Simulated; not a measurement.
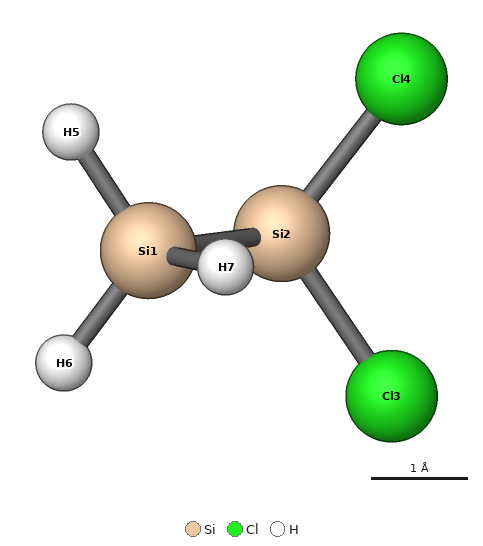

Figure 1. The structure as given in the input (ball-and-stick view, seen at a tilt; atoms are numbered from 1 in the order of the input).

Molecular dynamics of Si2H3Cl2 (part 1 of 2)

The run: molecular dynamics of Si2H3Cl2, multiplicity 2, SMILES [SiH3][Si](Cl)Cl. Method and program: UKS BLYP/def2-SVP.

The geometry comes from this level: PBE0-D4/def2-TZVP. Figures and captions count atoms from 1; the log counts them from 0 in places.

**Input**
```yaml
crystal:
  periodic: [false, false, false]
  atoms:
    - {symbol: Si, position_ang: [-0.447223, 0.885476, -0.256633]}
    - {symbol: Si, position_ang: [0.184552, -1.116481, 0.797334]}
    - {symbol: Cl, position_ang: [2.182682, -1.028395, 1.289994]}
    - {symbol: Cl, position_ang: [-0.099579, -2.690991, -0.500040]}
    - {symbol: H, position_ang: [-1.889117, 0.783113, -0.595381]}
    - {symbol: H, position_ang: [-0.226346, 1.993378, 0.706721]}
    - {symbol: H, position_ang: [0.356332, 1.105901, -1.487695]}
basis:
  gaussian: {orbitals: def2-SVP}
magnetization: {spin_polarized: true, initial_magnetization: 1}
hamiltonian: {xc: {name: BLYP}}
md: {timestep: 1 fs, n_steps: 20, ensemble: nve, temperature: 300, initial_velocities: maxwell_boltzmann, seed: 159}
```

Machine: 4 threads of Intel Xeon, 15 GiB of memory available, shared host.

Launched with:
```bash
dft run in.yaml --threads 4 --pin off --events-out ev --progress --plain --max-ram 10444MiB
```

**Log**
```
Functional definition: BLYP
  name "BLYP"
  cite "Becke, Phys. Rev. A 38, 3098 (1988) doi:10.1103/PhysRevA.38.3098"
  cite "Lee, Yang & Parr, Phys. Rev. B 37, 785 (1988) doi:10.1103/PhysRevB.37.785"
  parameter beta = 0.0042
  parameter a = 0.04918
  parameter b = 0.132
  parameter c = 0.2533
  parameter d = 0.349
  exchange = b88_x(beta = beta)
  correlation = lyp_c(a = a, b = b, c = c, d = d)
956 factors; their error is unknown
mean field evaluation 1: about -40836.1089 eV, gradient 1.2e1 eV
mean field evaluation 2: about -40836.2742 eV, gradient 1.2e1 eV
mean field evaluation 4: about -40837.2128 eV, gradient 7.8e-1 eV
mean field evaluation 8: about -40837.1297 eV, gradient 1.7e-2 eV
mean field evaluation 16: about -40837.1297 eV, gradient 2.3e-5 eV
mean field -40837.12966483 eV, -1500.7368347819 hartree, gradient 2.3e-5 eV, S^2 0.751571; 0 other end points of the search recorded, 0 dependent functions left out
the calculation of the forces begins
reference -40837.13001240 eV, -1500.7368475548 hartree; 33, 32 occupied and 54, 55 virtual orbitals, 956 factors
md step     0: t =     0.00 fs  T =   300.0 K  F+E_penalty+E_count = -40837.12966483 eV  E_kin = 0.193890 eV  conserved = -40836.93577483 eV  (27 SCF iters)
these checks for a lower state are left out or cut short: starts, cluster_reference, orbital_swaps, neighbouring_geometries, increment
956 factors; their error is unknown
mean field -40837.13547626 eV, -1500.7370483479 hartree, gradient 2.3e-5 eV, S^2 0.751566; 0 other end points of the search recorded, 0 dependent functions left out
[... from here on the field's lines of each further geometry are left out, up to the last ...]
md step     1: t =     1.00 fs  T =   308.7 K  F+E_penalty+E_count = -40837.13547626 eV  E_kin = 0.199540 eV  conserved = -40836.93593615 eV  (28 SCF iters)
md step     2: t =     2.00 fs  T =   309.0 K  F+E_penalty+E_count = -40837.13568462 eV  E_kin = 0.199686 eV  conserved = -40836.93599889 eV  (29 SCF iters)
md step     3: t =     3.00 fs  T =   299.4 K  F+E_penalty+E_count = -40837.12940975 eV  E_kin = 0.193483 eV  conserved = -40836.93592679 eV  (30 SCF iters)
md step     4: t =     4.00 fs  T =   281.7 K  F+E_penalty+E_count = -40837.11782515 eV  E_kin = 0.182068 eV  conserved = -40836.93575728 eV  (30 SCF iters)
md step     5: t =     5.00 fs  T =   260.0 K  F+E_penalty+E_count = -40837.10360719 eV  E_kin = 0.168040 eV  conserved = -40836.93556722 eV  (31 SCF iters)
md step     6: t =     6.00 fs  T =   238.7 K  F+E_penalty+E_count = -40837.08973210 eV  E_kin = 0.154295 eV  conserved = -40836.93543740 eV  (31 SCF iters)
md step     7: t =     7.00 fs  T =   221.0 K  F+E_penalty+E_count = -40837.07822334 eV  E_kin = 0.142808 eV  conserved = -40836.93541494 eV  (31 SCF iters)
md step     8: t =     8.00 fs  T =   207.2 K  F+E_penalty+E_count = -40837.06941267 eV  E_kin = 0.133918 eV  conserved = -40836.93549432 eV  (31 SCF iters)
md step     9: t =     9.00 fs  T =   195.6 K  F+E_penalty+E_count = -40837.06205840 eV  E_kin = 0.126447 eV  conserved = -40836.93561142 eV  (30 SCF iters)
md step    10: t =    10.00 fs  T =   183.7 K  F+E_penalty+E_count = -40837.05436955 eV  E_kin = 0.118700 eV  conserved = -40836.93566940 eV  (30 SCF iters)
md step    11: t =    11.00 fs  T =   170.1 K  F+E_penalty+E_count = -40837.04550269 eV  E_kin = 0.109906 eV  conserved = -40836.93559662 eV  (29 SCF iters)
md step    12: t =    12.00 fs  T =   156.6 K  F+E_penalty+E_count = -40837.03661638 eV  E_kin = 0.101203 eV  conserved = -40836.93541384 eV  (30 SCF iters)
md step    13: t =    13.00 fs  T =   147.4 K  F+E_penalty+E_count = -40837.03051801 eV  E_kin = 0.095278 eV  conserved = -40836.93523972 eV  (30 SCF iters)
md step    14: t =    14.00 fs  T =   146.4 K  F+E_penalty+E_count = -40837.02984099 eV  E_kin = 0.094632 eV  conserved = -40836.93520906 eV  (30 SCF iters)
md step    15: t =    15.00 fs  T =   154.2 K  F+E_penalty+E_count = -40837.03502940 eV  E_kin = 0.099673 eV  conserved = -40836.93535685 eV  (30 SCF iters)
md step    16: t =    16.00 fs  T =   167.5 K  F+E_penalty+E_count = -40837.04381601 eV  E_kin = 0.108226 eV  conserved = -40836.93558977 eV  (30 SCF iters)
md step    17: t =    17.00 fs  T =   180.8 K  F+E_penalty+E_count = -40837.05261132 eV  E_kin = 0.116843 eV  conserved = -40836.93576853 eV  (30 SCF iters)
md step    18: t =    18.00 fs  T =   190.0 K  F+E_penalty+E_count = -40837.05861990 eV  E_kin = 0.122812 eV  conserved = -40836.93580816 eV  (28 SCF iters)
md step    19: t =    19.00 fs  T =   194.1 K  F+E_penalty+E_count = -40837.06118578 eV  E_kin = 0.125472 eV  conserved = -40836.93571385 eV  (30 SCF iters)
the calculation of the forces begins
reference -40837.06209592 eV, -1500.7343516704 hartree; 33, 32 occupied and 54, 55 virtual orbitals, 956 factors
956 factors; their error is unknown
mean field -40837.06174911 eV, -1500.7343389253 hartree, gradient 7.3e-6 eV, S^2 0.751577; 1 other end points of the search recorded, 0 dependent functions left out
the calculation of the forces begins
reference -40837.06209592 eV, -1500.7343516704 hartree; 33, 32 occupied and 54, 55 virtual orbitals, 956 factors
md step    20: t =    20.00 fs  T =   195.3 K  F+E_penalty+E_count = -40837.06174911 eV  E_kin = 0.126192 eV  conserved = -40836.93555682 eV  (28 SCF iters)
```

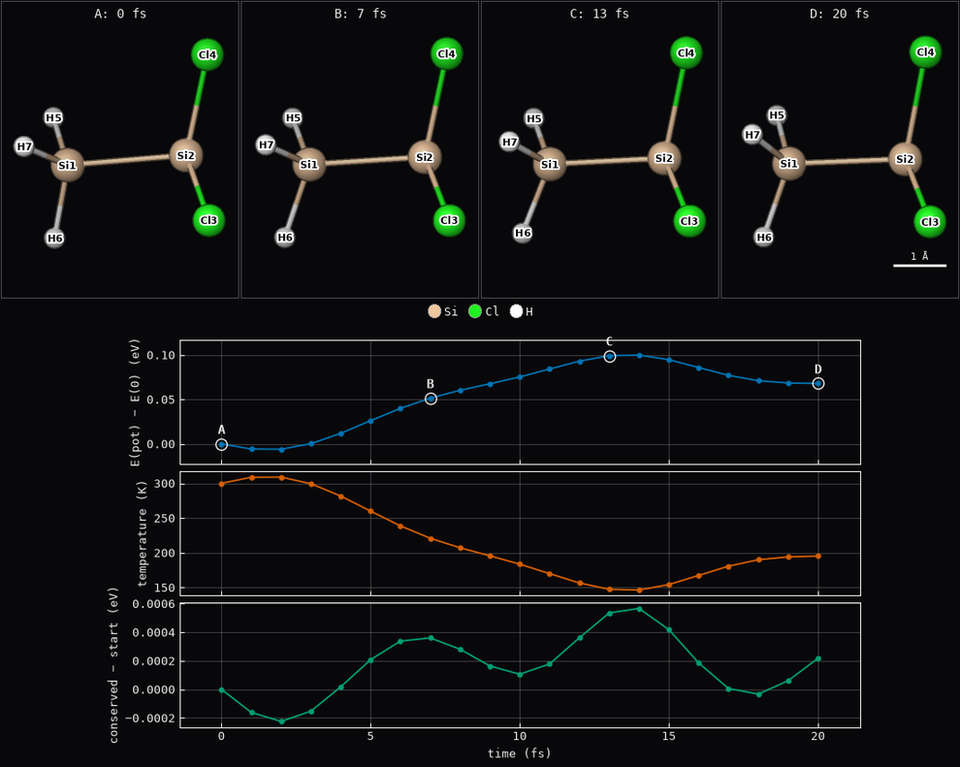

Figure 2. Frames of the molecular dynamics (ball-and-stick, seen at a tilt) above the curves, on which the letters mark them. The trajectory kept here has 21 frames over 20 fs. The temperature starts at 300 K, ranges from 146 to 309 K and averages 171 K over the second half. The potential energy ends 0.068 eV above its first value. The conserved quantity stays within 0.00079 eV. After an unweighted best fit of the last frame on the first, the root-mean-square displacement is 0.12 Å.

```
Total energy: -40837.06209592 eV, -1500.7343516704 hartree
Atom 0 at    -0.455554     0.843511    -0.262596 Å, force    -0.119119     1.093533    -0.741291 eV/Å
Atom 1 at     0.155503    -1.047835     0.863559 Å, force     0.417061    -1.768019     0.060084 eV/Å
Atom 2 at     2.226847    -1.034831     1.305473 Å, force    -0.119075     0.145348     0.044258 eV/Å
Atom 3 at    -0.113398    -2.699419    -0.556344 Å, force    -0.036208     0.739926     0.579353 eV/Å
Atom 4 at    -1.920211     0.707939    -0.573300 Å, force     0.045693     0.073366     0.069810 eV/Å
Atom 5 at    -0.178583     2.124520     0.522809 Å, force    -0.087081    -0.426897    -0.205686 eV/Å
Atom 6 at     0.313906     0.829298    -1.569120 Å, force    -0.101271     0.142743     0.193473 eV/Å
Dipole moment:    -0.188182     0.348276     0.071359 e Å
```

**Trajectory as extended XYZ (Å, eV, eV/Å), 21 frames, from step=0 to step=20**
```
7
Properties=species:S:1:pos:R:3:forces:R:3 step=0 time_fs=0.0 energy=-40837.12967 temperature=300.0
Si   -0.4472    0.8855   -0.2566    0.0038   0.0302  -0.0330
Si    0.1846   -1.1165    0.7973   -0.6390   0.2620   0.5716
Cl    2.1827   -1.0284    1.2900    0.9044   0.0889   0.2378
Cl   -0.0996   -2.6910   -0.5000   -0.1728  -0.6958  -0.6070
H    -1.8891    0.7831   -0.5954   -0.2548   0.0124  -0.0764
H    -0.2263    1.9934    0.7067    0.0303   0.2200   0.1470
H     0.3563    1.1059   -1.4877    0.1281   0.0823  -0.2400
7
Properties=species:S:1:pos:R:3:forces:R:3 step=1 time_fs=1.0 energy=-40837.13548 temperature=308.7
Si   -0.4472    0.8796   -0.2550    0.0579   0.3361  -0.0587
Si    0.1839   -1.1099    0.7992   -0.6032   0.0608   0.5454
Cl    2.1834   -1.0291    1.2903    0.8756   0.0958   0.2324
Cl   -0.1000   -2.6915   -0.5028   -0.1616  -0.5694  -0.5131
H    -1.8905    0.7881   -0.5910   -0.2502  -0.0122  -0.0846
H    -0.2254    2.0191    0.6882    0.0104   0.0443   0.0644
H     0.3619    1.0986   -1.4888    0.0711   0.0447  -0.1859
7
Properties=species:S:1:pos:R:3:forces:R:3 step=2 time_fs=2.0 energy=-40837.13569 temperature=309.0
Si   -0.4471    0.8739   -0.2533    0.0835   0.6585  -0.1189
Si    0.1831   -1.1034    0.8013   -0.5585  -0.1431   0.5212
Cl    2.1844   -1.0297    1.2907    0.8389   0.1026   0.2253
Cl   -0.1004   -2.6923   -0.5056   -0.1505  -0.4430  -0.4186
H    -1.8943    0.7931   -0.5874   -0.2001  -0.0338  -0.0813
H    -0.2244    2.0453    0.6703   -0.0116  -0.1451  -0.0216
H     0.3682    1.0918   -1.4916   -0.0018   0.0040  -0.1061
7
Properties=species:S:1:pos:R:3:forces:R:3 step=3 time_fs=3.0 energy=-40837.12941 temperature=299.4
Si   -0.4470    0.8684   -0.2517    0.0735   0.9663  -0.2144
Si    0.1820   -1.0969    0.8036   -0.5062  -0.3470   0.4991
Cl    2.1856   -1.0303    1.2912    0.7956   0.1094   0.2168
Cl   -0.1009   -2.6931   -0.5086   -0.1396  -0.3186  -0.3251
H    -1.9000    0.7977   -0.5846   -0.1140  -0.0535  -0.0686
H    -0.2236    2.0701    0.6522   -0.0306  -0.3203  -0.0903
H     0.3744    1.0850   -1.4955   -0.0787  -0.0363  -0.0175
7
Properties=species:S:1:pos:R:3:forces:R:3 step=4 time_fs=4.0 energy=-40837.11783 temperature=281.7
Si   -0.4469    0.8632   -0.2502    0.0301   1.2340  -0.3374
Si    0.1808   -1.0905    0.8061   -0.4477  -0.5478   0.4791
Cl    2.1870   -1.0309    1.2917    0.7467   0.1160   0.2071
Cl   -0.1015   -2.6940   -0.5117   -0.1291  -0.1979  -0.2337
H    -1.9068    0.8017   -0.5824   -0.0086  -0.0721  -0.0501
H    -0.2230    2.0918    0.6333   -0.0430  -0.4592  -0.1287
H     0.3799    1.0778   -1.4996   -0.1484  -0.0730   0.0636
```

Run time: the run behind this (7 atoms in its input) took 13 s of wall time on 4 threads of Intel Xeon 6975P-C. The machine was shared, so the time is rough. The program was a development build.
